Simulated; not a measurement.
**Single-point calculation, with input and output: CaPb**

- system: CaPb (Pm, 2 atoms in the cell)
- method: DFT LDA, scalar-relativistic, plane waves, PAW, no spin polarisation

The structure derives from a Materials Project entry. Figures and captions count atoms from 1; the log counts them from 0 in places.

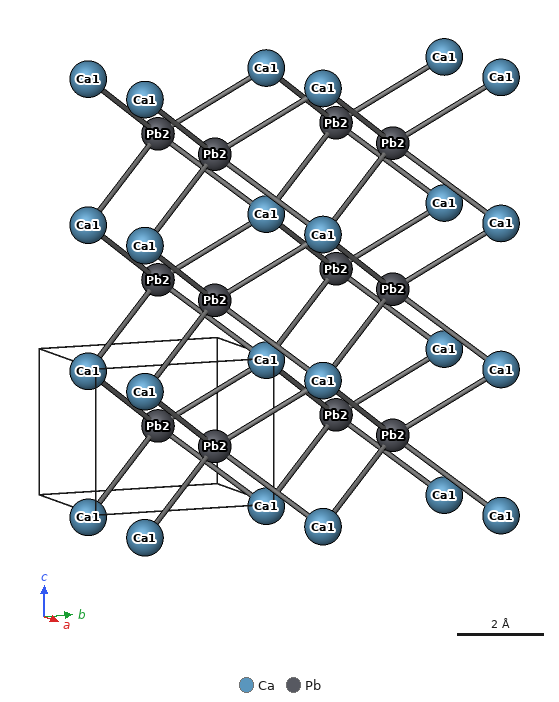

Figure 1. The structure (ball-and-stick view of the cell of the calculation, set on other vectors, repeated 2 × 2 × 3, seen slightly off an axis; atoms are numbered from 1 in the order of the input).

Input:
```yaml
crystal:
  lattice:
    - [3.4684021342, 0.0, 0.0]
    - [0.0, 3.4684021342, 0.0]
    - [0.0, 0.0, 4.5272385114]
  atoms:
    - { symbol: Ca, position: [-0.1349324507, -0.0337331127, 0.0] }
    - { symbol: Pb, position: [0.5260995307, 0.5065248827, 0.5] }
basis:
  ecutwfc: 420
kpoints:
  mp_grid: { grid: [14, 14, 10] }
hamiltonian:
  xc: lda
scf:
  occupations: { method: gaussian, width: 0.15 }
output:
  forces: true
  stress: true
  eigenvalues: true
```

Launch command:
```bash
dft run input.yaml --threads 1 --pin off --max-ram 2048MiB --backend cpu --events-out ev --progress --plain --runs-dir out
```

What the program printed:
```
Engine: dft, aarch64-unknown-linux-gnu
Pseudopotentials: kind: paw
Pseudopotential: Ca, paw, valence charge 10, recommended cutoff 420 eV (normal), Ca.paw
Pseudopotential: Pb, paw, valence charge 14, recommended cutoff 420 eV (normal), Pb.paw
Functional definition: SPW92
  exchange = slater_x
  correlation = pw_c
Crystal: 2 atoms, lattice volume = 54.462 Å³
Basis set: ecut = 420 eV, 1035 PW (Γ)
Bands: 16, of which v1, the nominal top of the filled ones, is band 12 counted from 1 (11 counted from 0)
Symmetry: 2 space group operations
Space group: Pm (ITA 6), of the structure as read, at distance tolerance 3.8e-5 Å
k-points: 600 of 1960 (time reversal used)
Non-local potential: Ca, projectors of the file, l = 0: 3, l = 1: 2, l = 2: 2
Non-local potential: Pb, projectors of the file, l = 0: 2, l = 1: 2, l = 2: 2, l = 3: 2
PAW form: soft (Blöchl's): semilocal exchange-correlation on the pseudo side does not see the compensation charge
PAW frozen core: Ca, regenerated for the run's functional, and the local potential with it (the file was generated under x = pbe(κ = 0.804, μ = 0.2195149727645171), c = pbe(β = 0.06672455060314922))
PAW frozen core: Pb, regenerated for the run's functional, and the local potential with it (the file was generated under x = pbe(κ = 0.804, μ = 0.2195149727645171), c = pbe(β = 0.06672455060314922))
PAW one-centre angular grid: Ca, 110 points (default); XC on 64 Gauss nodes
PAW one-centre angular grid: Pb, 590 points (default); XC on 64 Gauss nodes
Initial density: superposition of atomic densities (neutral atoms: chi_scale 0, normalization atom), corrected by the library's trained network
Initial wavefunctions: pseudopotential atomic-orbital guess
Functional: x = slater, c = lda
SCF iter   1: F=—  HF=-13375.920928 eV  |F-HF|=—  |Δ(HF+E_count)|=         —  Δρ=5.54e-3  dr2=1.15e-2  ethr=1.77e-3  ⟨swp⟩=7.4  Hψ=61390  notcnv=0
preconditioner: auto → Kerker (q_TF=auto, 2.380 Å⁻¹)  [metal: Δε(μ)=0.007 eV  Ē_g=17.099 eV  σ=0.150 eV  W_gap=0.03  n_scr=14 (ndim 8)  ℏωp=23.6 eV  f_vac=0.000  D(μ)=0.98/eV (n_scr^D=2)]
SCF iter   2: F=—  HF=-13375.919244 eV  |F-HF|=—  |Δ(HF+E_count)|=   1.68e-3  Δρ=2.87e-3  dr2=2.88e-3  ethr=4.77e-5  ⟨swp⟩=1.2  Hψ=14811  notcnv=0
SCF iter   3: F=—  HF=-13375.918562 eV  |F-HF|=—  |Δ(HF+E_count)|=   6.82e-4  Δρ=3.86e-4  dr2=1.11e-4  ethr=1.20e-5  ⟨swp⟩=2.9  Hψ=16940  notcnv=0
SCF iter   4: F=—  HF=-13375.918551 eV  |F-HF|=—  |Δ(HF+E_count)|=   1.18e-5  Δρ=1.10e-4  dr2=1.14e-5  ethr=4.63e-7  ⟨swp⟩=2.0  Hψ=11369  notcnv=0
SCF iter   5: F=—  HF=-13375.918550 eV  |F-HF|=—  |Δ(HF+E_count)|=   9.70e-7  Δρ=3.44e-5  dr2=1.28e-6  ethr=4.74e-8  ⟨swp⟩=1.8  Hψ=10212  notcnv=0
SCF iter   6: F=-13375.918549 eV  HF=-13375.918549 eV  |F-HF|=5.08e-8  |Δ(HF+E_count)|=   1.89e-7  Δρ=1.10e-5  dr2=9.68e-8  ethr=4.17e-10  ⟨swp⟩=4.3  Hψ=47844  notcnv=0
SCF 1 converged in 6 iterations: F = -13375.918549 eV  dr2 = 9.68e-8
  greatest PAW one-centre occupation: 0.996 electrons in one spin orbital (limit 2), on the Ca atom at site 0 (counted from 0), in its partial waves of l = 0
```

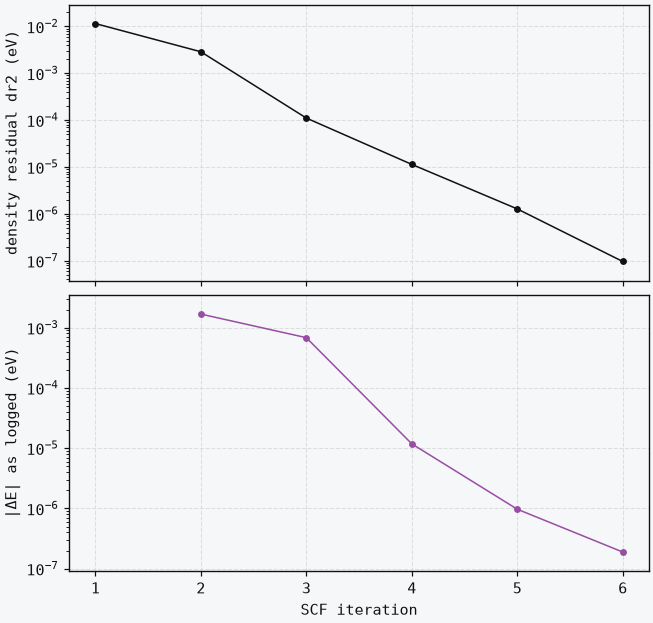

Figure 2. Convergence of the self-consistent field: density residual dr2 and size of the energy change against the SCF iteration. The residual falls at every step.

```
SCF converged after 6 iterations
Free energy (F): -13375.918549 eV
Harris-Foulkes:  -13375.918549 eV  (|F-HF|=5.08e-8)
Internal energy: -13375.907511 eV  (E = F + TS)
E sigma→0 (E₀):  -13375.913030 eV
Entropy (-TS):   -0.011038 eV (-5.519 meV/atom)
Fermi energy:    10.043151 eV
--- Per-component energies (eV) ---
  E_band       = -161.886261
  E_kinetic    = 572.994787
  E_local      = -1732.494570  (includes V_loc(G=0)·N_el)
  E_nonlocal   = 420.742553
  E_hartree    = 644.740170
  E_xc         = -355.660983
  E_vxc        = -305.397508  (∫ρ·V_xc dr)
  E_paw        = -10921.474069  (= ΣΔE_a)
  E_vpaw       = -407.216946  (= ΣTr[D̂ρ^β])
  E_aug_tail   = 0.000042  (compensation charges beyond the density's cutoff)
  E_ewald      = -2004.960894
  E_core_change = 0.205452  (= ΣΔE_core)
  E_smearing   = -0.011038  (= −TS)
  E_closure    = -0.000000  (closes the sum)
  Σ components = -13375.918549   (vs F -13375.918549, Δ=0.00e0)
--- Forces (eV/Å), atoms counted from 1 ---
  atom   1  Ca     1.00434461     0.39073658     0.00000000
  atom   2  Pb    -1.00431735    -0.39071724     0.00000000
  max |Σ_I F_I| component: 2.73e-5 eV/Å
--- Stress (GPa, compression-positive) ---
        0.400768       1.059479       0.000000
        1.059479       2.709116       0.000000
        0.000000       0.000000       4.889124
  P = ⅓ Tr σ = 2.6663 GPa (26.663 kbar)
--- Band table (eV; the first three rows and the last of 600) ---
  k-point 0: bands = ["-30.7503", "-12.0464", "-11.9475", "-11.9294", "-6.6838", "-6.5074", "-6.4232", "-6.3821", "-6.3765", "-0.2515", "9.4596", "9.8871", "10.9327", "13.6980", "13.9913", "14.0328"]
  k-point 1: bands = ["-30.7502", "-12.0503", "-11.9473", "-11.9297", "-6.6839", "-6.5053", "-6.4219", "-6.3831", "-6.3766", "-0.1965", "8.5642", "10.6103", "11.0444", "13.2532", "13.8052", "14.4315"]
  k-point 2: bands = ["-30.7499", "-12.0605", "-11.9467", "-11.9305", "-6.6843", "-6.4998", "-6.4184", "-6.3857", "-6.3770", "-0.0446", "7.5272", "10.9548", "11.5715", "12.7706", "13.4992", "14.7619"]
  k-point 599: bands = ["-30.7018", "-12.1804", "-12.1693", "-12.0058", "-6.5671", "-6.5027", "-6.4699", "-6.3204", "-6.2423", "3.4941", "7.9039", "8.1480", "8.5056", "12.9333", "13.2024", "13.8457"]
```

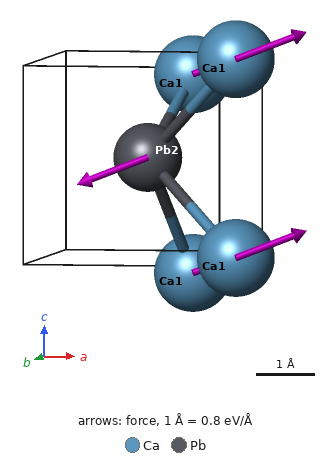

Figure 3. Forces on the atoms as pink arrows (ball-and-stick view of the cell of the calculation, set on other vectors, seen at an oblique angle; atoms are numbered from 1 in the order of the input). The largest act on Ca1 (1.08 eV/Å); Pb2 (1.08 eV/Å). The geometry is not a stationary point of this energy.

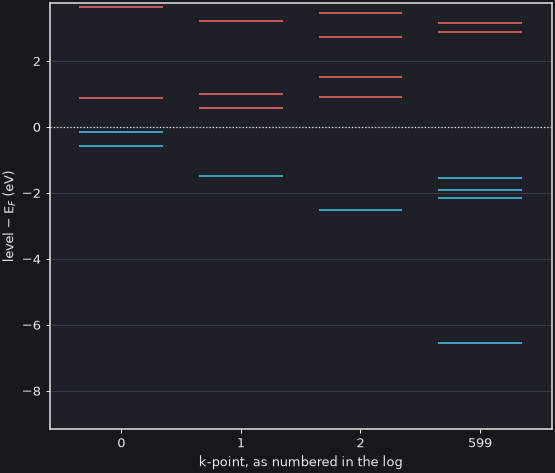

Figure 4. Kohn–Sham levels near the Fermi level (dotted) at the few k-points that the log prints; levels within 0.02 eV of each other stand side by side. The system is metallic on the full mesh.

Results in brief:

| quantity | value |
| --- | --- |
| outcome | converged |
| space group (tolerance 0.01 Å) | Pm (6) |
| electrons treated | 24 |
| free energy | −13375.9185 eV |
| Fermi energy | 10.043 eV |
| gap on the k-point mesh | none (metallic) |
| pressure | 2.67 GPa |
| largest force (length of the vector) | 1.078 eV/Å |
| hardware | 1 thread of Arm Neoverse V2, 24 GiB of memory available, shared host |
| wall time | 39 s |
| peak memory | 0.76 GiB |

Notes:

Spin–orbit coupling is left out, which matters for Pb.
